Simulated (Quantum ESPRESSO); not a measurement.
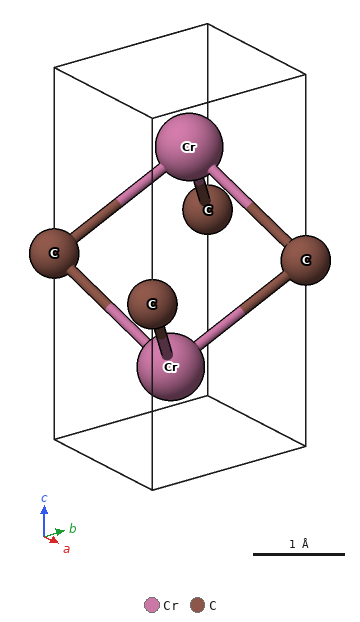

Fig. 1: The structure (ball-and-stick view of the cell of the calculation, seen slightly off an axis).

Cr₂C: band-structure run (part 1 of 2)

The run: band-structure run of Cr₂C (P-3m1, 3 atoms in the cell). Method and program: Kohn-Sham DFT of a periodic cell, PBEsol, GBRV 1.5 PBEsol, spin-polarised (Quantum ESPRESSO 7.5).

The structure derives from a Materials Project entry.

## What the program printed
```
This program is part of the open-source Quantum ESPRESSO suite
     for quantum simulation of materials; please cite
         "P. Giannozzi et al., J. Phys.:Condens. Matter 21 395502 (2009);
         "P. Giannozzi et al., J. Phys.:Condens. Matter 29 465901 (2017);
         "P. Giannozzi et al., J. Chem. Phys. 152 154105 (2020);
          URL
     in publications or presentations arising from this work. More details at

     Message from routine setup:
     using ibrav=0 with symmetry is DISCOURAGED, use correct ibrav instead

     K-points division:     npool     =       2
     Subspace diagonalization in iterative solution of the eigenvalue problem:
     a serial algorithm will be used

     G-vector sticks info
     --------------------
     sticks:   dense  smooth     PW     G-vecs:    dense   smooth      PW
     Sum         703     349    109                22519     8003    1423

     Using Slab Decomposition

     bravais-lattice index     =            0
     lattice parameter (alat)  =       8.0000  a.u.
     unit-cell volume          =     196.0125 (a.u.)^3
     number of atoms/cell      =            3
     number of atomic types    =            2
     number of electrons       =        32.00
     number of Kohn-Sham states=           27
     kinetic-energy cutoff     =      45.0000  Ry
     charge density cutoff     =     360.0000  Ry
     scf convergence threshold =      6.0E-10
     mixing beta               =       0.3000
     number of iterations used =            8  plain     mixing
     Exchange-correlation= SLA  PW   PSX  PSC
                           (   1   4  10   8   0   0   0)

     celldm(1)=   8.000000  celldm(2)=   0.000000  celldm(3)=   0.000000
     celldm(4)=   0.000000  celldm(5)=   0.000000  celldm(6)=   0.000000

     crystal axes: (cart. coord. in units of alat)
               a(1) = (   0.665074   0.000000   0.000000 )
               a(2) = (  -0.332537   0.575971   0.000000 )
               a(3) = (   0.000000   0.000000   0.999409 )

     reciprocal axes: (cart. coord. in units 2 pi/alat)
               b(1) = (  1.503592  0.868099 -0.000000 )
               b(2) = (  0.000000  1.736198  0.000000 )
               b(3) = (  0.000000 -0.000000  1.000591 )

     PseudoPot. # 1 for Cr read from file:
     cr_pbesol_v1.5.uspp.F.UPF
     Pseudo is Ultrasoft + core correction, Zval = 14.0
     Generated by new atomic code, or converted to UPF format
     Using radial grid of  857 points,  6 beta functions with:
                l(1) =   0
                l(2) =   0
                l(3) =   1
                l(4) =   1
                l(5) =   2
                l(6) =   2
     Q(r) pseudized with  8 coefficients,  rinner =    0.950   0.950   0.950
                                                       0.950   0.950

     PseudoPot. # 2 for C  read from file:
     c_pbesol_v1.2.uspp.F.UPF
     Pseudo is Ultrasoft + core correction, Zval =  4.0
     Generated by new atomic code, or converted to UPF format
     Using radial grid of  721 points,  4 beta functions with:
                l(1) =   0
                l(2) =   0
                l(3) =   1
                l(4) =   1
     Q(r) pseudized with  8 coefficients,  rinner =    1.100   1.100   1.100

     atomic species   valence    mass     pseudopotential
     Cr               14.00    51.99610     Cr( 1.00)
     C                 4.00    12.01100     C ( 1.00)

     Starting magnetic structure
     atomic species   magnetization
     Cr              0.214
     C               0.000

     12 Sym. Ops., with inversion, found

   Cartesian axes

     site n.     atom                  positions (alat units)
         1        Cr     tau(   1) = (  -0.0000000   0.3839807   0.7528475  )
         2        Cr     tau(   2) = (   0.3325370   0.1919903   0.2465615  )
         3        C      tau(   3) = (   0.0000000   0.0000000   0.4997045  )

     number of k points=    84  Fermi-Dirac smearing, width (Ry)=  0.0037
                       cart. coord. in units 2pi/alat
        k(    1) = (   0.0000000   0.0000000   0.0000000), wk =   0.0013774
        k(    2) = (   0.0000000   0.0000000   0.1667652), wk =   0.0027548
        k(    3) = (   0.0000000   0.0000000   0.3335304), wk =   0.0027548
        k(    4) = (   0.0000000   0.0000000  -0.5002956), wk =   0.0013774
        k(    5) = (   0.0000000   0.1578362   0.0000000), wk =   0.0082645
        k(    6) = (   0.0000000   0.1578362   0.1667652), wk =   0.0082645
        k(    7) = (   0.0000000   0.1578362   0.3335304), wk =   0.0082645
        k(    8) = (   0.0000000   0.1578362  -0.5002956), wk =   0.0082645
        k(    9) = (   0.0000000   0.3156725   0.0000000), wk =   0.0082645
        k(   10) = (   0.0000000   0.3156725   0.1667652), wk =   0.0082645
        k(   11) = (   0.0000000   0.3156725   0.3335304), wk =   0.0082645
        k(   12) = (   0.0000000   0.3156725  -0.5002956), wk =   0.0082645
        k(   13) = (   0.0000000   0.4735087   0.0000000), wk =   0.0082645
        k(   14) = (   0.0000000   0.4735087   0.1667652), wk =   0.0082645
        k(   15) = (   0.0000000   0.4735087   0.3335304), wk =   0.0082645
        k(   16) = (   0.0000000   0.4735087  -0.5002956), wk =   0.0082645
        k(   17) = (   0.0000000   0.6313449   0.0000000), wk =   0.0082645
        k(   18) = (   0.0000000   0.6313449   0.1667652), wk =   0.0082645
        k(   19) = (   0.0000000   0.6313449   0.3335304), wk =   0.0082645
        k(   20) = (   0.0000000   0.6313449  -0.5002956), wk =   0.0082645
        k(   21) = (   0.0000000   0.7891811   0.0000000), wk =   0.0082645
        k(   22) = (   0.0000000   0.7891811   0.1667652), wk =   0.0082645
        k(   23) = (   0.0000000   0.7891811   0.3335304), wk =   0.0082645
        k(   24) = (   0.0000000   0.7891811  -0.5002956), wk =   0.0082645
        k(   25) = (   0.1366902   0.2367543   0.0000000), wk =   0.0082645
        k(   26) = (   0.1366902   0.2367543   0.1667652), wk =   0.0165289
        k(   27) = (   0.1366902   0.2367543   0.3335304), wk =   0.0165289
        k(   28) = (   0.1366902   0.2367543  -0.5002956), wk =   0.0082645
        k(   29) = (   0.1366902   0.3945906   0.0000000), wk =   0.0165289
        k(   30) = (   0.1366902   0.3945906   0.1667652), wk =   0.0165289
        k(   31) = (   0.1366902   0.3945906   0.3335304), wk =   0.0165289
        k(   32) = (   0.1366902   0.3945906  -0.5002956), wk =   0.0165289
        k(   33) = (   0.1366902   0.5524268   0.0000000), wk =   0.0165289
        k(   34) = (   0.1366902   0.5524268   0.1667652), wk =   0.0165289
        k(   35) = (   0.1366902   0.5524268   0.3335304), wk =   0.0165289
        k(   36) = (   0.1366902   0.5524268  -0.5002956), wk =   0.0165289
        k(   37) = (   0.1366902   0.7102630   0.0000000), wk =   0.0165289
        k(   38) = (   0.1366902   0.7102630   0.1667652), wk =   0.0165289
        k(   39) = (   0.1366902   0.7102630   0.3335304), wk =   0.0165289
        k(   40) = (   0.1366902   0.7102630  -0.5002956), wk =   0.0165289
        k(   41) = (   0.1366902   0.8680992   0.0000000), wk =   0.0082645
        k(   42) = (   0.1366902   0.8680992   0.1667652), wk =   0.0165289
        k(   43) = (   0.1366902   0.8680992   0.3335304), wk =   0.0165289
        k(   44) = (   0.1366902   0.8680992  -0.5002956), wk =   0.0082645
        k(   45) = (   0.2733804   0.4735087   0.0000000), wk =   0.0082645
        k(   46) = (   0.2733804   0.4735087   0.1667652), wk =   0.0165289
        k(   47) = (   0.2733804   0.4735087   0.3335304), wk =   0.0165289
        k(   48) = (   0.2733804   0.4735087  -0.5002956), wk =   0.0082645
        k(   49) = (   0.2733804   0.6313449   0.0000000), wk =   0.0165289
        k(   50) = (   0.2733804   0.6313449   0.1667652), wk =   0.0165289
        k(   51) = (   0.2733804   0.6313449   0.3335304), wk =   0.0165289
        k(   52) = (   0.2733804   0.6313449  -0.5002956), wk =   0.0165289
        k(   53) = (   0.2733804   0.7891811   0.0000000), wk =   0.0165289
        k(   54) = (   0.2733804   0.7891811   0.1667652), wk =   0.0165289
        k(   55) = (   0.2733804   0.7891811   0.3335304), wk =   0.0165289
        k(   56) = (   0.2733804   0.7891811  -0.5002956), wk =   0.0165289
        k(   57) = (   0.4100705   0.7102630   0.0000000), wk =   0.0082645
        k(   58) = (   0.4100705   0.7102630   0.1667652), wk =   0.0165289
        k(   59) = (   0.4100705   0.7102630   0.3335304), wk =   0.0165289
        k(   60) = (   0.4100705   0.7102630  -0.5002956), wk =   0.0082645
        k(   61) = (   0.4100705   0.8680992   0.0000000), wk =   0.0082645
        k(   62) = (   0.4100705   0.8680992   0.1667652), wk =   0.0165289
        k(   63) = (   0.4100705   0.8680992   0.3335304), wk =   0.0165289
        k(   64) = (   0.4100705   0.8680992  -0.5002956), wk =   0.0082645
        k(   65) = (   0.0000000   0.1578362  -0.1667652), wk =   0.0082645
        k(   66) = (   0.0000000   0.1578362  -0.3335304), wk =   0.0082645
        k(   67) = (   0.0000000   0.3156725  -0.1667652), wk =   0.0082645
        k(   68) = (   0.0000000   0.3156725  -0.3335304), wk =   0.0082645
        k(   69) = (   0.0000000   0.4735087  -0.1667652), wk =   0.0082645
        k(   70) = (   0.0000000   0.4735087  -0.3335304), wk =   0.0082645
        k(   71) = (   0.0000000   0.6313449  -0.1667652), wk =   0.0082645
        k(   72) = (   0.0000000   0.6313449  -0.3335304), wk =   0.0082645
        k(   73) = (   0.0000000   0.7891811  -0.1667652), wk =   0.0082645
        k(   74) = (   0.0000000   0.7891811  -0.3335304), wk =   0.0082645
        k(   75) = (  -0.1366902   0.3945906  -0.1667652), wk =   0.0165289
        k(   76) = (  -0.1366902   0.3945906  -0.3335304), wk =   0.0165289
        k(   77) = (  -0.1366902   0.5524268  -0.1667652), wk =   0.0165289
        k(   78) = (  -0.1366902   0.5524268  -0.3335304), wk =   0.0165289
        k(   79) = (  -0.1366902   0.7102630  -0.1667652), wk =   0.0165289
        k(   80) = (  -0.1366902   0.7102630  -0.3335304), wk =   0.0165289
        k(   81) = (  -0.2733804   0.6313449  -0.1667652), wk =   0.0165289
        k(   82) = (  -0.2733804   0.6313449  -0.3335304), wk =   0.0165289
        k(   83) = (  -0.2733804   0.7891811  -0.1667652), wk =   0.0165289
        k(   84) = (  -0.2733804   0.7891811  -0.3335304), wk =   0.0165289

     Dense  grid:    22519 G-vectors     FFT dimensions: (  36,  36,  50)

     Smooth grid:     8003 G-vectors     FFT dimensions: (  24,  24,  36)

     Check: negative core charge=   -0.000011
     Generating pointlists ...
     new r_m :   0.1897 (alat units)  1.5177 (a.u.) for type    1
     new r_m :   0.1897 (alat units)  1.5177 (a.u.) for type    2

     Initial potential from superposition of free atoms

     starting charge      29.9999, renormalised to      32.0000

     negative rho (up, down):  9.305E-04 5.949E-04
     Starting wfcs are   24 randomized atomic wfcs +    3 random wfcs

     Self-consistent Calculation

     iteration #  1     ecut=    45.00 Ry     beta= 0.30
     Davidson diagonalization with overlap
     ethr =  1.00E-02,  avg # of iterations =  5.6

     negative rho (up, down):  1.237E-03 1.340E-03

     total energy              =    -361.15036848 Ry
     estimated scf accuracy    <       5.59884097 Ry

     total magnetization       =     1.62 Bohr mag/cell
     absolute magnetization    =     1.75 Bohr mag/cell

     iteration #  2     ecut=    45.00 Ry     beta= 0.30
     Davidson diagonalization with overlap
     ethr =  1.00E-02,  avg # of iterations =  2.0

     negative rho (up, down):  7.831E-04 1.508E-03

     total energy              =    -362.16269366 Ry
     estimated scf accuracy    <       0.34541414 Ry

     total magnetization       =     2.23 Bohr mag/cell
     absolute magnetization    =     2.58 Bohr mag/cell

     iteration #  3     ecut=    45.00 Ry     beta= 0.30
     Davidson diagonalization with overlap
     ethr =  1.08E-03,  avg # of iterations =  1.6

     negative rho (up, down):  5.331E-04 1.699E-03

     total energy              =    -362.23557548 Ry
     estimated scf accuracy    <       0.06400338 Ry

     total magnetization       =     1.92 Bohr mag/cell
     absolute magnetization    =     2.25 Bohr mag/cell

     iteration #  4     ecut=    45.00 Ry     beta= 0.30
     Davidson diagonalization with overlap
     ethr =  2.00E-04,  avg # of iterations =  2.1

     negative rho (up, down):  2.235E-04 1.836E-03

     total energy              =    -362.25862855 Ry
     estimated scf accuracy    <       0.02855869 Ry

     total magnetization       =     1.67 Bohr mag/cell
     absolute magnetization    =     1.98 Bohr mag/cell

     iteration #  5     ecut=    45.00 Ry     beta= 0.30
     Davidson diagonalization with overlap
     ethr =  8.92E-05,  avg # of iterations =  1.5

     negative rho (up, down):  3.024E-04 1.613E-03

     total energy              =    -362.27068920 Ry
     estimated scf accuracy    <       0.01030055 Ry

     total magnetization       =     0.93 Bohr mag/cell
     absolute magnetization    =     1.20 Bohr mag/cell

     iteration #  6     ecut=    45.00 Ry     beta= 0.30
     Davidson diagonalization with overlap
     ethr =  3.22E-05,  avg # of iterations =  2.0

     negative rho (up, down):  5.153E-04 1.193E-03

     total energy              =    -362.27691134 Ry
     estimated scf accuracy    <       0.01225601 Ry

     total magnetization       =     0.34 Bohr mag/cell
     absolute magnetization    =     0.51 Bohr mag/cell

     iteration #  7     ecut=    45.00 Ry     beta= 0.30
     Davidson diagonalization with overlap
     ethr =  3.22E-05,  avg # of iterations =  1.7

     negative rho (up, down):  6.168E-04 1.157E-03

     total energy              =    -362.28020291 Ry
     estimated scf accuracy    <       0.00116365 Ry

     total magnetization       =     0.05 Bohr mag/cell
     absolute magnetization    =     0.14 Bohr mag/cell
```

The PBEsol band structure behind this (3 atoms in its input) needed 82 s (wall time) on 2 MPI ranks of Arm Neoverse V1. The host was shared, so the time is rough.
